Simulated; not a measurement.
# Bands by layer and vacuum level of monolayer T-PtSe2, part 2 of 4

How far below the vacuum do the levels of monolayer T-PtSe2 lie, and where along the normal do they sit?

From the literature, measured:
- Core-level shift, Se 3d shift between 1H and 1T PtSe2 (magnitude; sign not stated in text): 0.4 eV (in-situ synchrotron XPS; 1T monolayer on Pt(111) annealed at 400 C to the 1H/1T pattern; Mixed 1H/1T film with Se loss on Pt(111); new peaks assigned to 1H by analogy with MoTe2; sign of shift not stated.). “Intrinsically patterned two-dimensional materials for selective adsorption of molecules and nanoclusters”, 2020, arxiv:2004.02433.
- Band energy, conduction band minimum above the Fermi level, 1 ML: 0.24 eV (scanning tunnelling spectroscopy; MBE-grown monolayer islands on bilayer graphene; relative to Fermi level, set by substrate work function and charge transfer from graphene; average over islands). “Atomic-layer controlled THz Spintronic emission from Epitaxially grown Two dimensional PtSe2/ferromagnet heterostructures”, 2023, arxiv:2305.06895.
- Band energy, valence band maximum of the first layer, energy below the Fermi level: 1.47 eV (scanning tunnelling spectroscopy; MBE-grown first layer on HOPG; 77 K; Relative to the Fermi level, which depends on substrate and doping; not an intrinsic band energy). “Precise Layer-Dependent Electronic Structure of MBE-Grown PtSe2”, 2021, arxiv:2105.03334.

DFT, PBE, plane-wave PAW, default files, scalar-relativistic (the session's first sound run).

So far. Step 2 (The crystal that the slab is cut from): The DOS rests on a finite mesh, so a small value at the Fermi level is uncertain. At the Fermi level the DOS is 0.24 states/eV a cell, and on the broadened curves Se 4p holds 71 % of the total there.

### 3. Relaxing the atoms

System of this step: PtSe2. The cell holds 3 atoms: 2 Se and 1 Pt. Its edges and angles: a = 3.724 Å, b = 3.724 Å, c = 17.531 Å, α = 90.0°, β = 90.0°, γ = 120.0°. It derives from PtSe2. How the cell was made: sheets cut from a layered crystal; 1 sheet. Regions: L1, 1 atom (1 Se); L2, 1 atom (1 Pt); L3, 1 atom (1 Se). Vacuum lies along c.

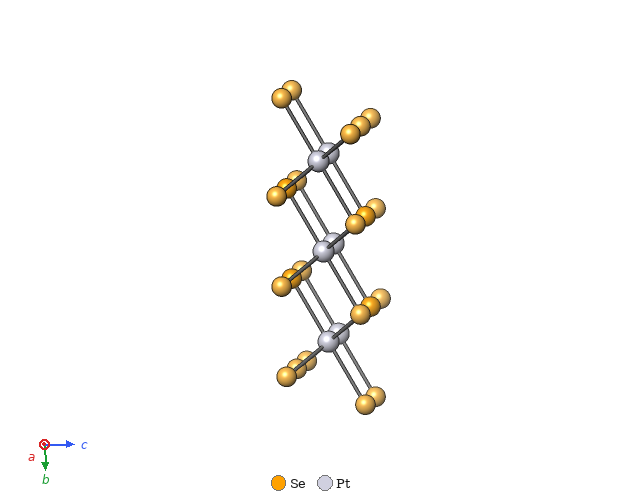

The cell of this step (selenium orange, platinum light grey). 1×2×1 cells are drawn. Some periodic images of atoms are drawn too.

Levels and vacuum steps follow bond lengths, so the atoms are relaxed first. A dispersion term is on.

Input file input.yaml:

```yaml
crystal:
  lattice:
    - [3.724, 0.0, 0.0]
    - [-1.862, 3.225078604, 0.0]
    - [0.0, 0.0, 17.531]
  atoms:
    - { symbol: Se, position: [0.333333333, 0.666666667, 0.572186413] }
    - { symbol: Pt, position: [0.0, 0.0, 0.5] }
    - { symbol: Se, position: [0.666666667, 0.333333333, 0.427813587] }
kpoints:
  mp_grid: { grid: [6, 6, 1] }
scf:
  occupations: { method: fermi_dirac, width: 0.02 }
  n_extra_bands: 8
hamiltonian:
  xc: pbe
  pseudopotentials: { kind: paw }
  dispersion: d3bj
output:
  forces: true
  write_potential: true
  volumetric_format: []
relax:
  f_tol: 0.03
  max_steps: 45
```

Launch:

```console
dft run input.yaml --threads 2 --pin off --max-ram 4096MiB --backend cpu --events-out ev --progress --plain --runs-dir out
```

Numbers of over 12 decimals in the logs are rounded to 6 here.

The program printed:

```text
[...]
Crystal: 3 atoms, lattice volume = 210.551 Å³
Basis set: ecut = 420 eV, 4127 PW (Γ), exchange–correlation on 50×50×240 points (8 copies of the dense FFT grid, shifted against one another)
Bands: 33, of which v1, the nominal top of the filled ones, is band 25 counted from 1 (24 counted from 0)
Symmetry: 12 space group operations
[...]
k-points: 7 of 36
[...]
SCF iter   1: F=—  HF=-23463.219184 eV  |F-HF|=—  |Δ(HF+E_count)|=         —  Δρ=1.81e-3  dr2=6.91e-3  ethr=1.77e-3  ⟨swp⟩=8.1  Hψ=1074  notcnv=0  defer=1
[...]
SCF iter   6: F=-23463.218020 eV  HF=-23463.218020 eV  |F-HF|=8.75e-8  |Δ(HF+E_count)|=   2.08e-6  Δρ=7.14e-6  dr2=1.23e-7  ethr=9.56e-9  ⟨swp⟩=9.4  Hψ=1651  notcnv=0
SCF 1 converged in 6 iterations: F = -23463.218020 eV  dr2 = 1.23e-7
[...]
relax step   1: F+E_penalty+E_count = -23463.21801989 eV  Δ(F+E_penalty+E_count) = +0.000e0 eV  max|allowed force component| = 5.840e-1 eV/Å  Δτ_max = 0.0000 Å  (6 SCF iters, dr2 threshold 2.25e-5 eV, accepted)
[...]
iter 1 solved again at ethr=2.32e-5 eV; its pass at ethr=3.10e-3 eV (dr2=1.16e-2 eV) is discarded
[...]
SCF iter   5: F=-23463.221995 eV  HF=-23463.221993 eV  |F-HF|=1.74e-6  |Δ(HF+E_count)|=   1.01e-5  Δρ=4.35e-5  dr2=3.66e-6  ethr=4.26e-8  ⟨swp⟩=11.7  Hψ=1968  notcnv=0
SCF 2 converged in 5 iterations: F = -23463.221995 eV  dr2 = 3.66e-6
relax step   2: F+E_penalty+E_count = -23463.22199513 eV  Δ(F+E_penalty+E_count) = -3.975e-3 eV  max|allowed force component| = 5.131e-1 eV/Å  Δτ_max = 0.0948 Å  (5 SCF iters, dr2 threshold 2.13e-5 eV, accepted)
SCF iter   1: F=—  HF=-23463.246595 eV  |F-HF|=—  |Δ(HF+E_count)|=         —  Δρ=1.73e-3  dr2=3.76e-3  ethr=7.25e-5  ⟨swp⟩=5.9  Hψ=712  notcnv=0  defer=19
[...]
SCF iter   5: F=-23463.245995 eV  HF=-23463.245994 eV  |F-HF|=5.76e-7  |Δ(HF+E_count)|=   2.30e-6  Δρ=2.59e-5  dr2=1.12e-6  ethr=3.29e-8  ⟨swp⟩=11.6  Hψ=1626  notcnv=0
SCF 3 converged in 5 iterations: F = -23463.245995 eV  dr2 = 1.12e-6
  Residual-converged pass: ⟨swp⟩=1.0  Hψ=259  notcnv=0  max |occ|·‖R‖ = 6.9e-9 eV (tolerance 1.0e-8 eV)  dr2=1.12e-6  dr2_onsite=7.09e-8  max |Δocc| = 0.0e0
relax step   3: F+E_penalty+E_count = -23463.24599487 eV  Δ(F+E_penalty+E_count) = -2.400e-2 eV  max|allowed force component| = 1.856e-2 eV/Å  Δτ_max = 0.0478 Å  (5 SCF iters, dr2 threshold 1.65e-5 eV, accepted)
[...]
SCF iter   4: F=-23463.245995 eV  HF=-23463.245995 eV  |F-HF|=4.99e-9  |Δ(HF+E_count)|=   7.32e-8  Δρ=1.78e-6  dr2=5.21e-9  ethr=2.00e-10  ⟨swp⟩=7.9  Hψ=1430  notcnv=0
SCF 4 converged in 4 iterations: F = -23463.245995 eV  dr2 = 5.21e-9
relax step   4: F+E_penalty+E_count = -23463.24599505 eV  Δ(F+E_penalty+E_count) = -1.745e-7 eV  max|allowed force component| = 1.831e-2 eV/Å  Δτ_max = 0.0000 Å  (4 SCF iters, accepted)
NSCF: frozen V_eff on 7 k-points
the band table was solved once a step of the walk had ended and its energy, with any forces and stress, was formed, with the checks that follow a solve (1364 applications of the Hamiltonian). They found nothing against the state; the energy, forces and stress were not computed again (output.eigenvalues in the input reference)
SCF converged after 4 iterations
Free energy (F): -23463.245995 eV
[...]
Internal energy: -23463.245995 eV  (E = F + TS)
E sigma→0 (E₀):  -23463.245995 eV
Fermi energy:    0.288721 eV
[...]
--- Forces (eV/Å), atoms counted from 1 ---
  atom   1  Se    -0.00000000    -0.00000000     0.01830813
  atom   2  Pt    -0.00000000     0.00000000     0.00000000
  atom   3  Se     0.00000000     0.00000000    -0.01830813
  max |Σ_I F_I| component: 1.73e-18 eV/Å
--- Band table (eV; the first three rows and the last of 7) ---
  k-point 0: bands = [... 21 lower, -1.7713, -1.1379, -0.5351, -0.5351, 2.4469, 2.4469, 3.9911, 4.7599, ... 4 higher]
  k-point 1: bands = [... 21 lower, -2.4781, -0.7602, -0.7033, -0.6050, 1.1277, 2.1298, 4.7814, 5.1902, ... 4 higher]
  k-point 2: bands = [... 21 lower, -2.8082, -1.8963, -1.3726, -1.0979, 1.2728, 2.0828, 4.4679, 5.9672, ... 4 higher]
  k-point 6: bands = [... 21 lower, -3.0433, -2.7717, -1.4951, -1.4951, 1.2774, 1.2774, 5.5727, 7.6289, ... 4 higher]
--- Relaxed structure (4 steps of the walk, 4 accepted, 0 SCFs on fresh bases) ---
  F+E_penalty+E_count = -23463.24599505 eV   max|allowed force component| = 1.831e-2 eV/Å
  atoms:
    - { symbol: Se, position: [0.333333, 0.666667, 0.574867] }
    - { symbol: Pt, position: [0, 0, 0.500000] }
    - { symbol: Se, position: [0.666667, 0.333333, 0.425133] }
```

It took 4.9 s on 2 threads of Arm Neoverse V1, shared host; peak memory 0.46 GiB; 9.3 s of CPU time.

The steps of the relaxation:

| step | energy less that of the first step (eV) | largest force component (eV/Å) |
| --- | --- | --- |
| 1 | 0.0000 | 0.5840 |
| 2 | -0.0040 | 0.5131 |
| 3 | -0.0280 | 0.0186 |
| 4 | -0.0280 | 0.0183 |

The run keeps the 12 symmetry operations that it works with, so distortions that break them were not tested.

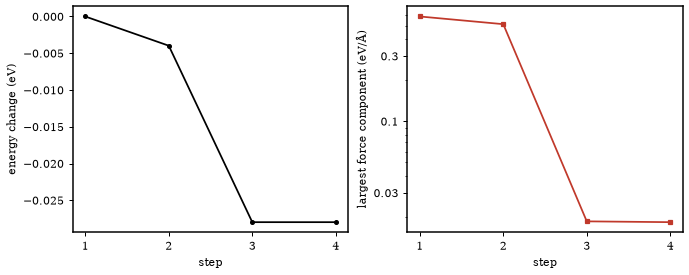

Energy and largest force along the relaxation.

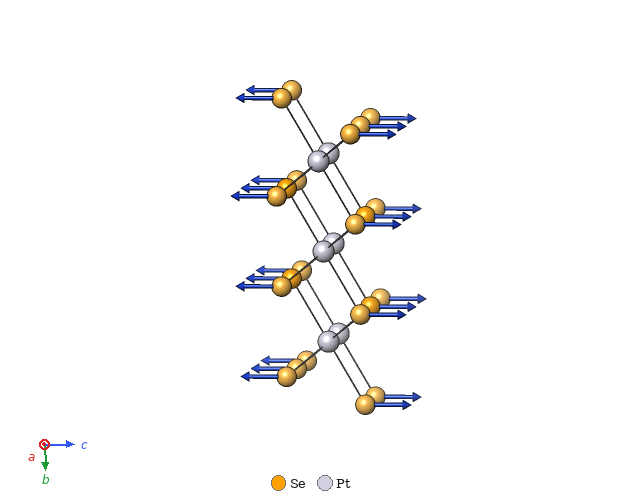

Displacements in the relaxation, exaggerated; the longest in the cell stands for 0.05 Å. 1×2×1 cells are drawn. Some periodic images of atoms are drawn too.

The atoms that moved most (Å):

```
atom     dx     dy      dz  length
 Se3  0.000  0.000  -0.047   0.047
 Se1  0.000  0.000   0.047   0.047
```

Final coordinates:

```xyz
3
Lattice="3.7240 0.0000 0.0000 -1.8620 3.2251 0.0000 0.0000 0.0000 17.5310" Properties=species:S:1:pos:R:3
Se    0.0000    2.1501   10.0780
Pt    0.0000    0.0000    8.7655
Se    1.8620    1.0750    7.4530
```

Numbers from this step:

```yaml
free_energy: -23463.2460 eV
fermi_energy: 0.2887 eV
gap_on_the_k_mesh: 1.663 eV
ionisation_potential_upper_face: 5.703 eV
upper_vacuum_level_less_the_lowest_empty_level_kohn_sham_affinity: 4.040 eV
ionisation_potential_lower_face: 5.703 eV
```

The relaxation ends 9.3 meV an atom lower, with a largest force component of 0.018 eV/Å.

[end of part 2 of 4]

[Logs are printed without paths, hosts, clocks, repeated set-up lines and the standing remarks that a program may print on its own settings, such as how far it seeks lower states.]

[Hosts, paths, dates, database ids (printed as entryN), source tags and the programs' standing remarks are cut or masked in the printed files.]

[Maps of the electrostatic potential energy from the program leave out the sawtooth potential of an applied field or a dipole correction, so their vacuum need not be flat; work functions include it.]
